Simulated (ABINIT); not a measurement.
## Phonon calculation of DyAg (part 1 of 4)

DyAg (Pm-3m, 2 atoms in the cell), computed with Kohn-Sham DFT of a periodic cell, LDA, JTH PAW LDA v2.0, spin-polarised (ABINIT 10.8.3).

The structure derives from an entry of the Crystallography Open Database.

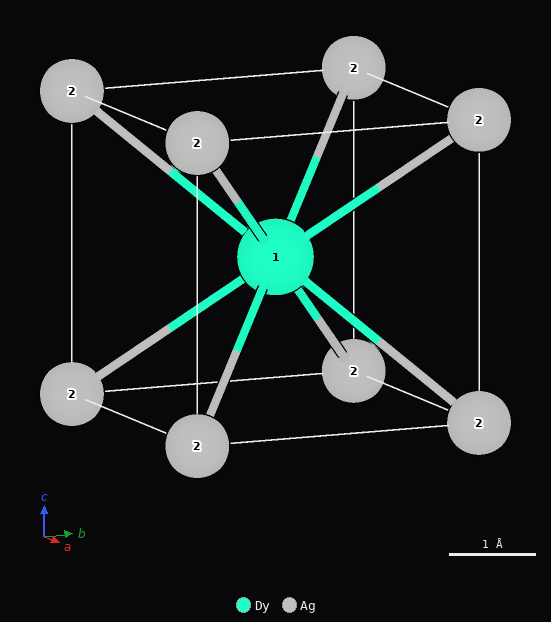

**Figure 1.** The structure as given in the input (ball-and-stick view of the cell of the calculation, seen slightly off an axis; atoms are numbered from 1 in the order of the input). An atom can appear more than once, as a periodic image.

The input:
```
# Datasets
ndtset 2

# Pseudopotentials
pp_dirpath "./"
pseudos "Dy.LDA_PW-JTH.xml, Ag.LDA_PW-JTH.xml"

# Structure
acell 3*1.0 Angstrom
rprim
     3.6230000000     0.0000000000     0.0000000000
     0.0000000000     3.6230000000     0.0000000000
     0.0000000000     0.0000000000     3.6230000000
ntypat 2
znucl 66 47
natom 2
typat 1 2
xred
            1/2            1/2            1/2
            0.0            0.0            0.0

# Plane-wave basis
ecut 15.0
pawecutdg 30.0

# k points
ngkpt 8 8 8
nshiftk 1
shiftk 0.0 0.0 0.0

# Exchange and correlation
ixc 7

# Bands and occupations
nband 28
occopt 3
tsmear 0.00734986

# Spin
nsppol 2
spinat
     0.0000000000     0.0000000000     5.0000000000
     0.0000000000     0.0000000000     0.0000000000

# SCF cycle
nstep 80

# Output
prteig 0
prtebands 0
prtwf 0
prtden 0
prtpot 0

# Dataset 1: ground state
kptopt1 1
tolvrs1 1.0e-11
prtwf1 1
tolwfr1 1.0e-14
nbdbuf1 4
nline1 6

# Dataset 2: response at q = 0 to atomic displacements
rfphon2 1
rfatpol2 1 2
rfdir2 1 1 1
getwfk2 1
kptopt2 2
nqpt2 1
qpt2 0.0 0.0 0.0
tolvrs2 1.0e-8
```

File mrgddb.in:
```
merged_DDB
DyAg
2
runo_DS1_DDB
runo_DS2_DDB
```

File anaddb.abi:
```
ddb_filepath "merged_DDB"
output_file "anaddb.abo"
outdata_prefix "ana"
asr 1
chneut 0
dipdip 0
dieflag 0
enunit 0
eivec 1
nph1l 1
qph1l 0.0 0.0 0.0 1.0
```

Hardware: 1 thread of Arm Neoverse V1, 24 GiB of memory available, shared host.

Command:
```bash
abinit run.abi > log 2>&1
mrgddb < mrgddb.in > mrgddb.log 2>&1
anaddb anaddb.abi > anaddb.log 2>&1
```

The program's output:
```
.Version 10.8.3 of ABINIT
 DATASET    1 : space group Pm -3 m (#221); Bravais cP (primitive cubic)
================================================================================
 Values of the parameters that define the memory need for DATASET  1.
     intxc =       0    ionmov =       0      iscf =      17    lmnmax =      32
     lnmax =       8     mgfft =      24  mpssoang =       4    mqgrid =    3001
     natom =       2  nloc_mem =       2    nspden =       2   nspinor =       1
    nsppol =       2      nsym =      48    n1xccc =       1    ntypat =       2
    occopt =       3   xclevel =       1
       mpw =         912          nfft =       13824          nkpt =          35
 PAW method is used; the additional fine FFT grid is defined by:
   mgfftf=        36    nfftf =     46656
================================================================================
================================================================================

 DATASET    2 : space group Pm -3 m (#221); Bravais cP (primitive cubic)
================================================================================
 Values of the parameters that define the memory need for DATASET  2 (RF).
     intxc =       0      iscf =       7    lmnmax =      32     lnmax =       8
     mgfft =      24  mpssoang =       4    mqgrid =    3001     natom =       2
  nloc_mem =       2    nspden =       2   nspinor =       1    nsppol =       2
      nsym =      48    n1xccc =       1    ntypat =       2    occopt =       3
   xclevel =       1
      nfft =       13824          nkpt =         260
================================================================================
================================================================================

--------------------------------------------------------------------------------
------------- Echo of variables that govern the present computation ------------
--------------------------------------------------------------------------------
 -outvars: echo values of preprocessed input variables --------
            acell      1.8897261259E+00  1.8897261259E+00  1.8897261259E+00 Bohr
              amu      1.62500000E+02  1.07868200E+02
             ecut      1.50000000E+01 Hartree
           getwfk1          0
           getwfk2          1
             iscf1         17
             iscf2          7
                       outvar_i_n : Printing only first  50 k-points.
              ixc           7
           jdtset        1    2
                       outvar_i_n : Printing only first  50 k-points.
           kptopt1          1
           kptopt2          2
         kptrlatt        8    0    0      0    8    0      0    0    8
          kptrlen      5.47718220E+01
            natom           2
            nband1         28
            nband2         28
           nbdbuf1          4
           nbdbuf2          2
           ndtset           2
            ngfft          24      24      24
          ngfftdg          36      36      36
             nkpt1         35
             nkpt2        260
            nline1          6
            nline2          4
             nqpt1          0
             nqpt2          1
           nspden           2
           nsppol           2
            nstep          80
             nsym          48
           ntypat           2
                       prtocc : prtvol=0, do not print more k-points.
                       1.000000  1.000000  1.000000  1.000000  1.000000  1.000000
                       1.000000  1.000000  1.000000  1.000000  1.000000  1.000000
                       1.000000  1.000000  1.000000  1.000000  0.000000  0.000000
                       0.000000  0.000000  0.000000  0.000000  0.000000  0.000000
                       0.000000  0.000000  0.000000  0.000000
                       1.000000  1.000000  1.000000  1.000000  1.000000  1.000000
                       1.000000  1.000000  1.000000  1.000000  1.000000  1.000000
                       1.000000  1.000000  1.000000  1.000000  0.000000  0.000000
                       0.000000  0.000000  0.000000  0.000000  0.000000  0.000000
                       0.000000  0.000000  0.000000  0.000000
                       1.000000  1.000000  1.000000  1.000000  1.000000  1.000000
                       1.000000  1.000000  1.000000  1.000000  1.000000  1.000000
                       1.000000  1.000000  1.000000  1.000000  0.000000  0.000000
                       0.000000  0.000000  0.000000  0.000000  0.000000  0.000000
                       0.000000  0.000000  0.000000  0.000000
                       1.000000  1.000000  1.000000  1.000000  1.000000  1.000000
                       1.000000  1.000000  1.000000  1.000000  1.000000  1.000000
                       1.000000  1.000000  1.000000  1.000000  0.000000  0.000000
                       0.000000  0.000000  0.000000  0.000000  0.000000  0.000000
                       0.000000  0.000000  0.000000  0.000000
                       1.000000  1.000000  1.000000  1.000000  1.000000  1.000000
                       1.000000  1.000000  1.000000  1.000000  1.000000  1.000000
                       1.000000  1.000000  1.000000  1.000000  0.000000  0.000000
                       0.000000  0.000000  0.000000  0.000000  0.000000  0.000000
                       0.000000  0.000000  0.000000  0.000000
                       1.000000  1.000000  1.000000  1.000000  1.000000  1.000000
                       1.000000  1.000000  1.000000  1.000000  1.000000  1.000000
                       1.000000  1.000000  1.000000  1.000000  0.000000  0.000000
                       0.000000  0.000000  0.000000  0.000000  0.000000  0.000000
                       0.000000  0.000000  0.000000  0.000000
                       1.000000  1.000000  1.000000  1.000000  1.000000  1.000000
                       1.000000  1.000000  1.000000  1.000000  1.000000  1.000000
                       1.000000  1.000000  1.000000  1.000000  0.000000  0.000000
                       0.000000  0.000000  0.000000  0.000000  0.000000  0.000000
                       0.000000  0.000000  0.000000  0.000000
                       1.000000  1.000000  1.000000  1.000000  1.000000  1.000000
                       1.000000  1.000000  1.000000  1.000000  1.000000  1.000000
                       1.000000  1.000000  1.000000  1.000000  0.000000  0.000000
                       0.000000  0.000000  0.000000  0.000000  0.000000  0.000000
                       0.000000  0.000000  0.000000  0.000000
                       1.000000  1.000000  1.000000  1.000000  1.000000  1.000000
                       1.000000  1.000000  1.000000  1.000000  1.000000  1.000000
                       1.000000  1.000000  1.000000  1.000000  0.000000  0.000000
                       0.000000  0.000000  0.000000  0.000000  0.000000  0.000000
                       0.000000  0.000000  0.000000  0.000000
                       1.000000  1.000000  1.000000  1.000000  1.000000  1.000000
                       1.000000  1.000000  1.000000  1.000000  1.000000  1.000000
                       1.000000  1.000000  1.000000  1.000000  0.000000  0.000000
                       0.000000  0.000000  0.000000  0.000000  0.000000  0.000000
                       0.000000  0.000000  0.000000  0.000000
                       1.000000  1.000000  1.000000  1.000000  1.000000  1.000000
                       1.000000  1.000000  1.000000  1.000000  1.000000  1.000000
                       1.000000  1.000000  1.000000  1.000000  0.000000  0.000000
                       0.000000  0.000000  0.000000  0.000000  0.000000  0.000000
                       0.000000  0.000000  0.000000  0.000000
                       1.000000  1.000000  1.000000  1.000000  1.000000  1.000000
                       1.000000  1.000000  1.000000  1.000000  1.000000  1.000000
                       1.000000  1.000000  1.000000  1.000000  0.000000  0.000000
                       0.000000  0.000000  0.000000  0.000000  0.000000  0.000000
                       0.000000  0.000000  0.000000  0.000000
                       1.000000  1.000000  1.000000  1.000000  1.000000  1.000000
                       1.000000  1.000000  1.000000  1.000000  1.000000  1.000000
                       1.000000  1.000000  1.000000  1.000000  0.000000  0.000000
                       0.000000  0.000000  0.000000  0.000000  0.000000  0.000000
                       0.000000  0.000000  0.000000  0.000000
                       1.000000  1.000000  1.000000  1.000000  1.000000  1.000000
                       1.000000  1.000000  1.000000  1.000000  1.000000  1.000000
                       1.000000  1.000000  1.000000  1.000000  0.000000  0.000000
                       0.000000  0.000000  0.000000  0.000000  0.000000  0.000000
                       0.000000  0.000000  0.000000  0.000000
                       1.000000  1.000000  1.000000  1.000000  1.000000  1.000000
                       1.000000  1.000000  1.000000  1.000000  1.000000  1.000000
                       1.000000  1.000000  1.000000  1.000000  0.000000  0.000000
                       0.000000  0.000000  0.000000  0.000000  0.000000  0.000000
                       0.000000  0.000000  0.000000  0.000000
                       1.000000  1.000000  1.000000  1.000000  1.000000  1.000000
                       1.000000  1.000000  1.000000  1.000000  1.000000  1.000000
                       1.000000  1.000000  1.000000  1.000000  0.000000  0.000000
                       0.000000  0.000000  0.000000  0.000000  0.000000  0.000000
                       0.000000  0.000000  0.000000  0.000000
                       1.000000  1.000000  1.000000  1.000000  1.000000  1.000000
                       1.000000  1.000000  1.000000  1.000000  1.000000  1.000000
                       1.000000  1.000000  1.000000  1.000000  0.000000  0.000000
                       0.000000  0.000000  0.000000  0.000000  0.000000  0.000000
                       0.000000  0.000000  0.000000  0.000000
                       1.000000  1.000000  1.000000  1.000000  1.000000  1.000000
                       1.000000  1.000000  1.000000  1.000000  1.000000  1.000000
                       1.000000  1.000000  1.000000  1.000000  0.000000  0.000000
                       0.000000  0.000000  0.000000  0.000000  0.000000  0.000000
                       0.000000  0.000000  0.000000  0.000000
                       1.000000  1.000000  1.000000  1.000000  1.000000  1.000000
                       1.000000  1.000000  1.000000  1.000000  1.000000  1.000000
                       1.000000  1.000000  1.000000  1.000000  0.000000  0.000000
                       0.000000  0.000000  0.000000  0.000000  0.000000  0.000000
                       0.000000  0.000000  0.000000  0.000000
                       1.000000  1.000000  1.000000  1.000000  1.000000  1.000000
                       1.000000  1.000000  1.000000  1.000000  1.000000  1.000000
                       1.000000  1.000000  1.000000  1.000000  0.000000  0.000000
                       0.000000  0.000000  0.000000  0.000000  0.000000  0.000000
                       0.000000  0.000000  0.000000  0.000000
                       1.000000  1.000000  1.000000  1.000000  1.000000  1.000000
                       1.000000  1.000000  1.000000  1.000000  1.000000  1.000000
                       1.000000  1.000000  1.000000  1.000000  0.000000  0.000000
                       0.000000  0.000000  0.000000  0.000000  0.000000  0.000000
                       0.000000  0.000000  0.000000  0.000000
                       1.000000  1.000000  1.000000  1.000000  1.000000  1.000000
                       1.000000  1.000000  1.000000  1.000000  1.000000  1.000000
                       1.000000  1.000000  1.000000  1.000000  0.000000  0.000000
                       0.000000  0.000000  0.000000  0.000000  0.000000  0.000000
                       0.000000  0.000000  0.000000  0.000000
                       1.000000  1.000000  1.000000  1.000000  1.000000  1.000000
                       1.000000  1.000000  1.000000  1.000000  1.000000  1.000000
                       1.000000  1.000000  1.000000  1.000000  0.000000  0.000000
                       0.000000  0.000000  0.000000  0.000000  0.000000  0.000000
                       0.000000  0.000000  0.000000  0.000000
                       1.000000  1.000000  1.000000  1.000000  1.000000  1.000000
                       1.000000  1.000000  1.000000  1.000000  1.000000  1.000000
                       1.000000  1.000000  1.000000  1.000000  0.000000  0.000000
                       0.000000  0.000000  0.000000  0.000000  0.000000  0.000000
                       0.000000  0.000000  0.000000  0.000000
                       1.000000  1.000000  1.000000  1.000000  1.000000  1.000000
                       1.000000  1.000000  1.000000  1.000000  1.000000  1.000000
                       1.000000  1.000000  1.000000  1.000000  0.000000  0.000000
                       0.000000  0.000000  0.000000  0.000000  0.000000  0.000000
                       0.000000  0.000000  0.000000  0.000000
                       1.000000  1.000000  1.000000  1.000000  1.000000  1.000000
                       1.000000  1.000000  1.000000  1.000000  1.000000  1.000000
                       1.000000  1.000000  1.000000  1.000000  0.000000  0.000000
                       0.000000  0.000000  0.000000  0.000000  0.000000  0.000000
                       0.000000  0.000000  0.000000  0.000000
                       1.000000  1.000000  1.000000  1.000000  1.000000  1.000000
                       1.000000  1.000000  1.000000  1.000000  1.000000  1.000000
                       1.000000  1.000000  1.000000  1.000000  0.000000  0.000000
                       0.000000  0.000000  0.000000  0.000000  0.000000  0.000000
                       0.000000  0.000000  0.000000  0.000000
                       1.000000  1.000000  1.000000  1.000000  1.000000  1.000000
                       1.000000  1.000000  1.000000  1.000000  1.000000  1.000000
                       1.000000  1.000000  1.000000  1.000000  0.000000  0.000000
                       0.000000  0.000000  0.000000  0.000000  0.000000  0.000000
                       0.000000  0.000000  0.000000  0.000000
                       1.000000  1.000000  1.000000  1.000000  1.000000  1.000000
                       1.000000  1.000000  1.000000  1.000000  1.000000  1.000000
                       1.000000  1.000000  1.000000  1.000000  0.000000  0.000000
                       0.000000  0.000000  0.000000  0.000000  0.000000  0.000000
                       0.000000  0.000000  0.000000  0.000000
                       1.000000  1.000000  1.000000  1.000000  1.000000  1.000000
                       1.000000  1.000000  1.000000  1.000000  1.000000  1.000000
                       1.000000  1.000000  1.000000  1.000000  0.000000  0.000000
                       0.000000  0.000000  0.000000  0.000000  0.000000  0.000000
                       0.000000  0.000000  0.000000  0.000000
                       1.000000  1.000000  1.000000  1.000000  1.000000  1.000000
                       1.000000  1.000000  1.000000  1.000000  1.000000  1.000000
                       1.000000  1.000000  1.000000  1.000000  0.000000  0.000000
                       0.000000  0.000000  0.000000  0.000000  0.000000  0.000000
                       0.000000  0.000000  0.000000  0.000000
                       1.000000  1.000000  1.000000  1.000000  1.000000  1.000000
                       1.000000  1.000000  1.000000  1.000000  1.000000  1.000000
                       1.000000  1.000000  1.000000  1.000000  0.000000  0.000000
                       0.000000  0.000000  0.000000  0.000000  0.000000  0.000000
                       0.000000  0.000000  0.000000  0.000000
                       1.000000  1.000000  1.000000  1.000000  1.000000  1.000000
                       1.000000  1.000000  1.000000  1.000000  1.000000  1.000000
                       1.000000  1.000000  1.000000  1.000000  0.000000  0.000000
                       0.000000  0.000000  0.000000  0.000000  0.000000  0.000000
                       0.000000  0.000000  0.000000  0.000000
                       1.000000  1.000000  1.000000  1.000000  1.000000  1.000000
                       1.000000  1.000000  1.000000  1.000000  1.000000  1.000000
                       1.000000  1.000000  1.000000  1.000000  0.000000  0.000000
                       0.000000  0.000000  0.000000  0.000000  0.000000  0.000000
                       0.000000  0.000000  0.000000  0.000000
                       1.000000  1.000000  1.000000  1.000000  1.000000  1.000000
                       1.000000  1.000000  1.000000  1.000000  1.000000  1.000000
                       1.000000  1.000000  1.000000  1.000000  0.000000  0.000000
                       0.000000  0.000000  0.000000  0.000000  0.000000  0.000000
                       0.000000  0.000000  0.000000  0.000000
                       1.000000  1.000000  1.000000  1.000000  1.000000  1.000000
                       1.000000  1.000000  1.000000  1.000000  1.000000  1.000000
                       1.000000  1.000000  1.000000  1.000000  0.000000  0.000000
                       0.000000  0.000000  0.000000  0.000000  0.000000  0.000000
                       0.000000  0.000000  0.000000  0.000000
                       1.000000  1.000000  1.000000  1.000000  1.000000  1.000000
                       1.000000  1.000000  1.000000  1.000000  1.000000  1.000000
                       1.000000  1.000000  1.000000  1.000000  0.000000  0.000000
                       0.000000  0.000000  0.000000  0.000000  0.000000  0.000000
                       0.000000  0.000000  0.000000  0.000000
                       1.000000  1.000000  1.000000  1.000000  1.000000  1.000000
                       1.000000  1.000000  1.000000  1.000000  1.000000  1.000000
                       1.000000  1.000000  1.000000  1.000000  0.000000  0.000000
                       0.000000  0.000000  0.000000  0.000000  0.000000  0.000000
                       0.000000  0.000000  0.000000  0.000000
```

The LDA phonon run behind this took 21 min of wall time on one thread of Arm Neoverse V1. The machine was shared, so the time is rough.
